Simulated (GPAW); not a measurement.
# Cost against accuracy in the optics of SiNi3

How far do the settings move the optical read-outs of SiNi3? The cell comes from an older database entry, whose edges can differ from later determinations, mostly by under a per cent.

Program: GPAW 26.7.0. Level of theory: DFT, PBE, plane-wave PAW (GPAW data sets), scalar-relativistic, RPA, optical limit. Results are calculated unless marked as measured.

The database entry behind the starting cell differs from later determinations by our own check (an axis about 0.9 % long against later determinations), so it need not match the best structure at ambient conditions.

### Step 1. The starting structure

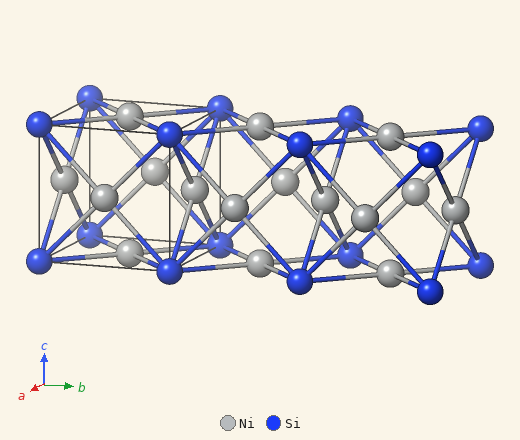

The cell as given, slightly off an axis (nickel light grey, silicon blue). 1×3×1 cells are drawn. Some periodic images of atoms are drawn too.

### Step 2. Ground state

First the ground state: is it a metal or has it a gap?

This step: DFT, PBE, plane-wave PAW (GPAW data sets), scalar-relativistic, ground state (GPAW 26.7.0).

Input file gs.py:

```python
from ase import Atoms
from ase.dft.bandgap import bandgap
from gpaw import GPAW, PW, FermiDirac

atoms = Atoms(['Ni', 'Ni', 'Ni', 'Si'],
              cell=[[3.54200000, 0.00000000, 0.00000000],
                    [0.00000000, 3.54200000, 0.00000000],
                    [0.00000000, 0.00000000, 3.54200000]],
              scaled_positions=[[0.50000000, 0.50000000, 0.00000000],
                                [0.50000000, 0.00000000, 0.50000000],
                                [0.00000000, 0.50000000, 0.50000000],
                                [0.00000000, 0.00000000, 0.00000000]],
              pbc=[True, True, True])
atoms.set_initial_magnetic_moments([1.0, 1.0, 1.0, 0.0])
atoms.calc = GPAW(mode=PW(500), xc='PBE', kpts={'size': (6, 6, 6), 'gamma': True},
                  occupations=FermiDirac(0.05), maxiter=150, txt='gs.txt')
print('energy (eV)', atoms.get_potential_energy())
print('Fermi level (eV)', atoms.calc.get_fermi_level())
print('valence electrons', atoms.calc.get_number_of_electrons())
print('gap (eV)', bandgap(atoms.calc, output=None)[0])
print('direct gap (eV)', bandgap(atoms.calc, direct=True, output=None)[0])
print('moments', atoms.get_magnetic_moments().round(3).tolist())
atoms.calc.write('gs.gpw')
```

On the command line:

```
$ OMP_NUM_THREADS=1 python gs.py
```

Numbers of over 12 decimals in the logs are rounded to 6 here.

Output:

```text
__  _  _
 | _ |_)|_||  |
 |__||  | ||/\| - 26.7.0

Versions:
  Python: 3.12.14
  ASE:    3.29.0
  Numpy:  2.5.5
  Scipy:  1.18.1
  Libxc:  7.0.0

Input parameters:
  mode=PW(ecut=500.0),
  kpts=MonkhorstPack(size=(6, 6, 6), gamma=True),
  maxiter=150,
  occupations=Occupations(name='fermi-dirac', width=0.05, fixmagmom=False),
  xc=XC(name='PBE')

Diagonalizing LCAO Hamiltonian
Converting LCAO to pw mode
   .--------.
[...]
|         32 |        19.583 |     0.000 |        19.583 |     0.000 |
|        ... |               |           |               |           |
|         36 |        23.076 |     0.000 |        23.076 |     0.000 |

No gap
No difference between direct/indirect transitions

--- standard output ---
energy (eV) -29.019681
Fermi level (eV) 9.423674
valence electrons 52.0
gap (eV) 0.0
direct gap (eV) 0.0
moments [0.0, 0.0, 0.0, 0.0]
[key lines of the parts left out:]
Converged in 12 steps
Free energy:     -29.027072
dipole moment: (-14.898358, -14.898358, -14.898358)  # |e|*Ang
```

The job ended after 39 s (1 thread of Arm Neoverse V1, shared host; peak memory 0.18 GiB).

Numbers from this step:

```
energy       : -29.02 eV
Fermi energy : 9.424 eV
electrons    : 52
```

There are states at the Fermi level within the smearing, so the occupations stay smeared and the carriers get a Drude term.

### Step 3. Bands for the response

At the fixed density, many empty bands are solved on the mesh of the response, since the spectrum sums over them.

This step: DFT, PBE, plane-wave PAW (GPAW data sets), scalar-relativistic, bands at fixed density (GPAW 26.7.0).

Input file nscf.py:

```python
from ase.dft.bandgap import bandgap
from gpaw import GPAW, FermiDirac

calc = GPAW('gs.gpw').fixed_density(kpts={'size': (10, 10, 10), 'gamma': True}, nbands=56, convergence={'bands': 50},
                                    occupations=FermiDirac(0.05), txt='nscf.txt')
print('gap (eV)', bandgap(calc, output=None)[0])
print('direct gap (eV)', bandgap(calc, direct=True, output=None)[0])
calc.write('full.gpw', mode='all')
```

On the command line:

```
$ OMP_NUM_THREADS=1 python nscf.py
```

Output:

```text
Diagonalizing LCAO Hamiltonian
Converting LCAO to pw mode
convergence criteria:
- Maximum integral of absolute [eigenst]ate change: 4e-08 eV^2 / valence electron
maximum number of iterations: 150

SCF iterations
|iter     |      energy | eigst |  dens |  magmom |
|iter:   1||             | +2.63 |       |  +0.0002|
|iter:   2||             | +1.61 |       |  +0.0002|
|iter:   3||             | +0.48 |       |  +0.0002|
[...]
|iter:  10||             | -6.28 |       |  +0.0002|
|iter:  11||             | -7.14 |       |  +0.0002|
|iter:  12||             | -7.72c|       |  +0.0002|
SCF steps: 12
  __  _  _
 | _ |_)|_||  |
 |__||  | ||/\| - 26.7.0

Versions:
  Python: 3.12.14
  ASE:    3.29.0
  Numpy:  2.5.5
  Scipy:  1.18.1
  Libxc:  7.0.0

Input parameters:
  mode=PW(ecut=500.0),
  convergence={'bands': 50},
  gpts=array([20, 20, 20]),
  kpts=MonkhorstPack(size=(10, 10, 10), gamma=True),
  maxiter=150,
  nbands=56,
  occupations=Occupations(name='fermi-dirac', width=0.05, fixmagmom=False),
  parallel={},
  xc=XC(name='PBE')

--- standard output ---
gap (eV) 0.0
direct gap (eV) 0.0
```

Wall time 2.2 min (1 thread); peak memory 0.29 GiB.

### Step 4. Dielectric function, RPA

Local fields let the induced charge screen the field inside the cell, which as a rule lowers ε, most along directions where the density is uneven.

This step: DFT, PBE, plane-wave PAW (GPAW data sets), scalar-relativistic, RPA, optical limit (GPAW 26.7.0).

Input file df.py:

```python
from gpaw.response.df import DielectricFunction

df = DielectricFunction('full.gpw', frequencies={'type': 'nonlinear', 'domega0': 0.03, 'omega2': 8},
                        ecut=50,
                        eta=0.05,
                        nbands=50,
                        rate=0.03,
                        txt='df.txt')
for direction in ['x']:
    df.get_dielectric_function(xc='RPA', direction=direction, filename=f'df_{direction}.csv')
```

On the command line:

```
$ OMP_NUM_THREADS=1 python df.py
```

Output:

```text
Using integrator: PointIntegrator
NonLinearFrequencyDescriptor(from 0.000 to 96.040 eV, 537 points)
Nonperiodic BCs:  [False False False]
Using integrator: PointIntegrator
NonLinearFrequencyDescriptor(from 0.000 to 96.040 eV, 537 points)
Nonperiodic BCs:  [False False False]
Using integrator: PointIntegrator

Calculating chi0 body with:
    Ground state adapter containing:
    Number of spins: 2
    Number of kpoints: 1000
    Number of irreducible kpoints: 56
    Number of completely occupied states: 22
    Number of partially occupied states: 28

[...]
Integral kind: spectral function wings

Calculating drude chi0 with:
    Number of frequency points:537
    Plasma frequency decay rate: 0.03 eV

    Ground state adapter containing:
    Number of spins: 2
    Number of kpoints: 1000
    Number of irreducible kpoints: 56
    Number of completely occupied states: 22
    Number of partially occupied states: 28

Symmetries of q_c:
    Direct symmetries (Uq -> q): 48
    Indirect symmetries (TUq -> q): 0
In total 48 allowed symmetries.

56 groups of equivalent kpoints. 94.400000% reduction.

Integral kind: intraband
Plasma frequency:
[[1.53+0.j 0.  +0.j 0.  +0.j]
 [0.  -0.j 1.53+0.j 0.  +0.j]
 [0.  +0.j 0.  +0.j 1.53+0.j]]
```

It took 31 s on 1 thread; peak memory 0.26 GiB.

The Im ε, E ∥ x has structure finer than the step of the table below, so its rows give means over 1 eV, whole bins alone (the curve runs from 0.305 to 15.0 eV). Peaks (eV: height): 1.0: 89.6, 1.4: 65.7.

Sum at mesh points, not converged in k. Table of Im ε, E ∥ x by photon energy; means over each step:

```
photon energy (eV)  Im ε, E ∥ x
                 1         50.4
                 2         25.4
                 3         8.60
                 4         7.85
                 5         9.12
                 6         8.05
                 7         5.85
                 8         4.72
                 9         4.15
                10         3.32
                11         2.26
                12         1.58
                13         1.68
                14         1.26
```

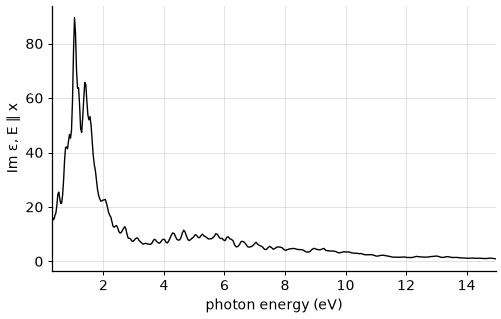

Im ε, E ∥ x, plotted against photon energy.

### Step 5. Local-field cutoff, 15 eV

Local fields come from the short-wavelength part of the response; the cutoff sets how many plane waves describe it.

df.py: that of step 4 with these lines changed.

```diff
@@ -3,3 +3,3 @@
 df = DielectricFunction('full.gpw', frequencies={'type': 'nonlinear', 'domega0': 0.03, 'omega2': 8},
-                        ecut=50,
+                        ecut=15,
                         eta=0.05,
```

On the command line:

```
$ OMP_NUM_THREADS=1 python df.py
```

Output:

```text
Using integrator: PointIntegrator
NonLinearFrequencyDescriptor(from 0.000 to 96.040 eV, 537 points)
Nonperiodic BCs:  [False False False]
Using integrator: PointIntegrator
NonLinearFrequencyDescriptor(from 0.000 to 96.040 eV, 537 points)
Nonperiodic BCs:  [False False False]
Using integrator: PointIntegrator

Calculating chi0 body with:
    Ground state adapter containing:
    Number of spins: 2
    Number of kpoints: 1000
    Number of irreducible kpoints: 56
    Number of completely occupied states: 22
    Number of partially occupied states: 28

[...]
Integral kind: spectral function wings

Calculating drude chi0 with:
    Number of frequency points:537
    Plasma frequency decay rate: 0.03 eV

    Ground state adapter containing:
    Number of spins: 2
    Number of kpoints: 1000
    Number of irreducible kpoints: 56
    Number of completely occupied states: 22
    Number of partially occupied states: 28

Symmetries of q_c:
    Direct symmetries (Uq -> q): 48
    Indirect symmetries (TUq -> q): 0
In total 48 allowed symmetries.

56 groups of equivalent kpoints. 94.400000% reduction.

Integral kind: intraband
Plasma frequency:
[[1.53+0.j 0.  +0.j 0.  +0.j]
 [0.  -0.j 1.53+0.j 0.  +0.j]
 [0.  +0.j 0.  +0.j 1.53+0.j]]
```

Elapsed: 30 s, on 1 thread; peak memory 0.24 GiB.

The local-field cutoff is low, so local fields may not be converged.

The Im ε has structure finer than the step of the table below, so its rows give means over 1 eV, whole bins alone (the curve runs from 0.305 to 15.0 eV). Peaks (eV: height): base run 1.0: 89.6, 1.4: 65.7; local-field cutoff, 15 eV 1.0: 89.6, 1.4: 65.6.

The runs together. Im ε against photon energy; means over each step:

```
photon energy (eV)  base run  local-field cutoff, 15 eV
                 1      50.4                       50.4
                 2      25.4                       25.4
                 3      8.60                       8.60
                 4      7.85                       7.89
                 5      9.12                       9.25
                 6      8.05                       8.05
                 7      5.85                       5.83
                 8      4.72                       4.71
                 9      4.15                       4.13
                10      3.32                       3.30
                11      2.26                       2.24
                12      1.58                       1.58
                13      1.68                       1.67
                14      1.26                       1.25
```

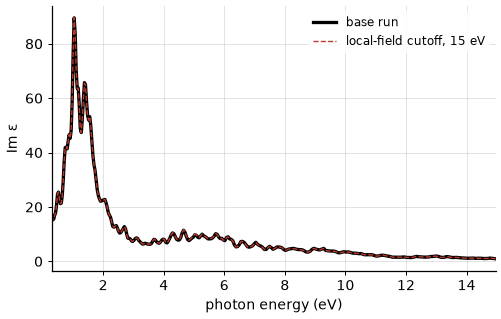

Im ε, plotted against photon energy.

### Step 6. Fewer bands

Transitions reach only as high as the empty bands summed, and the bands left out also lower the static response.

df.py: that of step 5 with these lines changed.

```diff
@@ -3,5 +3,5 @@
 df = DielectricFunction('full.gpw', frequencies={'type': 'nonlinear', 'domega0': 0.03, 'omega2': 8},
-                        ecut=15,
+                        ecut=50,
                         eta=0.05,
-                        nbands=50,
+                        nbands=34,
                         rate=0.03,
```

On the command line:

```
$ OMP_NUM_THREADS=1 python df.py
```

Output:

```text
Using integrator: PointIntegrator
NonLinearFrequencyDescriptor(from 0.000 to 80.325 eV, 520 points)
Nonperiodic BCs:  [False False False]
Using integrator: PointIntegrator
NonLinearFrequencyDescriptor(from 0.000 to 80.325 eV, 520 points)
Nonperiodic BCs:  [False False False]
Using integrator: PointIntegrator

Calculating chi0 body with:
    Ground state adapter containing:
    Number of spins: 2
    Number of kpoints: 1000
    Number of irreducible kpoints: 56
    Number of completely occupied states: 22
    Number of partially occupied states: 28

[...]
Integral kind: spectral function wings

Calculating drude chi0 with:
    Number of frequency points:520
    Plasma frequency decay rate: 0.03 eV

    Ground state adapter containing:
    Number of spins: 2
    Number of kpoints: 1000
    Number of irreducible kpoints: 56
    Number of completely occupied states: 22
    Number of partially occupied states: 28

Symmetries of q_c:
    Direct symmetries (Uq -> q): 48
    Indirect symmetries (TUq -> q): 0
In total 48 allowed symmetries.

56 groups of equivalent kpoints. 94.400000% reduction.

Integral kind: intraband
Plasma frequency:
[[1.53+0.j 0.  +0.j 0.  +0.j]
 [0.  -0.j 1.53+0.j 0.  +0.j]
 [0.  +0.j 0.  +0.j 1.53+0.j]]
```

Wall time 19 s (1 thread); peak memory 0.26 GiB.

The runs together. The Im ε by photon energy; read off at these points:

```
photon energy (eV)  base run  fewer bands
               1.0      71.3         71.1
               1.4      65.4         65.2
               2.0      22.6         22.6
               3.0      7.57         7.57
               4.0      8.09         8.06
               5.0      9.30         9.38
               6.0      7.72         7.76
               7.0      6.57         6.60
               8.0      4.18         4.17
               9.0      4.63         4.60
              10.0      3.48         3.46
              11.0      2.02         1.96
              12.0      1.51         1.19
              13.0      1.98            -
              14.0      1.17            -
```

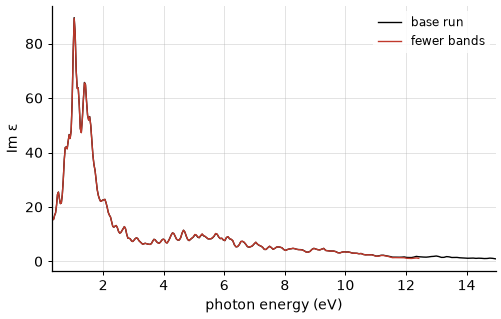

Im ε, plotted against photon energy.

### Step 7. Another setting tried

In this try the input is made faulty on purpose, to show what that does.

df.py: that of step 6 with these lines changed.

```diff
@@ -4,4 +4,4 @@
                         ecut=50,
-                        eta=0.05,
-                        nbands=34,
+                        eta=2.0,
+                        nbands=50,
                         rate=0.03,
```

On the command line:

```
$ OMP_NUM_THREADS=1 python df.py
```

Output:

```text
Using integrator: PointIntegrator
NonLinearFrequencyDescriptor(from 0.000 to 96.040 eV, 537 points)
Nonperiodic BCs:  [False False False]
Using integrator: PointIntegrator
NonLinearFrequencyDescriptor(from 0.000 to 96.040 eV, 537 points)
Nonperiodic BCs:  [False False False]
Using integrator: PointIntegrator

Calculating chi0 body with:
    Ground state adapter containing:
    Number of spins: 2
    Number of kpoints: 1000
    Number of irreducible kpoints: 56
    Number of completely occupied states: 22
    Number of partially occupied states: 28

    Linear response parametrization:
    q_c: [0.0, 0.0, 0.0]
    Number of frequency points: 537
    Planewave cutoff: 50.0
    Number of bands: 50
    Number of planewaves: 33
    Broadening (eta): 2.0

Integrating chi0 body.

Symmetries of q_c:
    Direct symmetries (Uq -> q): 48
    Indirect symmetries (TUq -> q): 0
In total 48 allowed symmetries.

56 groups of equivalent kpoints. 94.400000% reduction.

Integral kind: spectral function

Calculating chi0 optical extensions with:
    Ground state adapter containing:
    Number of spins: 2
    Number of kpoints: 1000
    Number of irreducible kpoints: 56
    Number of completely occupied states: 22
    Number of partially occupied states: 28

    Linear response parametrization:
    Number of frequency points: 537
    Planewave cutoff: 50.0
    Number of bands: 50
    Number of planewaves: 33
    Broadening (eta): 2.0
Integrating chi0 head and wings.

Symmetries of q_c:
    Direct symmetries (Uq -> q): 48
    Indirect symmetries (TUq -> q): 0
In total 48 allowed symmetries.

56 groups of equivalent kpoints. 94.400000% reduction.

Integral kind: spectral function wings

Calculating drude chi0 with:
    Number of frequency points:537
    Plasma frequency decay rate: 0.03 eV

    Ground state adapter containing:
    Number of spins: 2
    Number of kpoints: 1000
    Number of irreducible kpoints: 56
    Number of completely occupied states: 22
    Number of partially occupied states: 28

Symmetries of q_c:
    Direct symmetries (Uq -> q): 48
    Indirect symmetries (TUq -> q): 0
In total 48 allowed symmetries.

56 groups of equivalent kpoints. 94.400000% reduction.

Integral kind: intraband
Plasma frequency:
[[1.53+0.j 0.  +0.j 0.  +0.j]
 [0.  -0.j 1.53+0.j 0.  +0.j]
 [0.  +0.j 0.  +0.j 1.53+0.j]]
```

Elapsed: 31 s, on 1 thread; peak memory 0.26 GiB.

The run finished. A setting was moved off its sound value on purpose, so it serves as a test and not as the result.

The fault put into the input: a broadening of electronvolts.

The base run's input doesn't have this fault.

The Im ε has structure finer than the step of the table below, so its rows give means over 1 eV, whole bins alone (the curve runs from 0.305 to 15.0 eV). Peaks (eV: height): sound run 1.0: 89.6, 1.4: 65.7; this run 2.0: 9.81.

The runs together. Table of Im ε by photon energy; means over each step:

```
photon energy (eV)  sound run  this run
                 1       50.4      7.44
                 2       25.4      9.67
                 3       8.60      8.73
                 4       7.85      7.49
                 5       9.12      6.66
                 6       8.05      5.91
                 7       5.85      5.11
                 8       4.72      4.36
                 9       4.15      3.71
                10       3.32      3.11
                11       2.26      2.57
                12       1.58      2.13
                13       1.68      1.79
                14       1.26      1.51
```

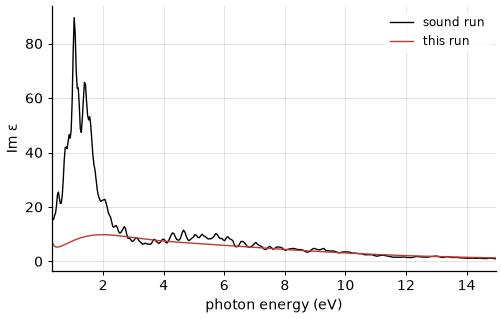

Im ε, plotted against photon energy.

### Step 8. Broadening, 0.3 eV

The broadening is typed; it stands in for lifetimes and for the finite mesh, and it sets peak heights.

df.py: that of step 7 with these lines changed.

```diff
@@ -4,3 +4,3 @@
                         ecut=50,
-                        eta=2.0,
+                        eta=0.3,
                         nbands=50,
```

On the command line:

```
$ OMP_NUM_THREADS=1 python df.py
```

Output:

```text
Using integrator: PointIntegrator
NonLinearFrequencyDescriptor(from 0.000 to 96.040 eV, 537 points)
Nonperiodic BCs:  [False False False]
Using integrator: PointIntegrator
NonLinearFrequencyDescriptor(from 0.000 to 96.040 eV, 537 points)
Nonperiodic BCs:  [False False False]
Using integrator: PointIntegrator

Calculating chi0 body with:
    Ground state adapter containing:
    Number of spins: 2
    Number of kpoints: 1000
    Number of irreducible kpoints: 56
    Number of completely occupied states: 22
    Number of partially occupied states: 28

[...]
Integral kind: spectral function wings

Calculating drude chi0 with:
    Number of frequency points:537
    Plasma frequency decay rate: 0.03 eV

    Ground state adapter containing:
    Number of spins: 2
    Number of kpoints: 1000
    Number of irreducible kpoints: 56
    Number of completely occupied states: 22
    Number of partially occupied states: 28

Symmetries of q_c:
    Direct symmetries (Uq -> q): 48
    Indirect symmetries (TUq -> q): 0
In total 48 allowed symmetries.

56 groups of equivalent kpoints. 94.400000% reduction.

Integral kind: intraband
Plasma frequency:
[[1.53+0.j 0.  +0.j 0.  +0.j]
 [0.  -0.j 1.53+0.j 0.  +0.j]
 [0.  +0.j 0.  +0.j 1.53+0.j]]
```

It took 31 s on 1 thread; peak memory 0.26 GiB.

(Part 1 of 2 ends here.)

[Machine, clock and banner lines and Python warnings are left out of the logs.]

[Logs are printed without paths, hosts, clocks, repeated set-up lines and the standing remarks that a program may print on its own settings, such as how far it seeks lower states.]

[Hosts, paths, dates, database ids (printed as entryN), source tags and the programs' standing remarks are cut or masked in the printed files.]
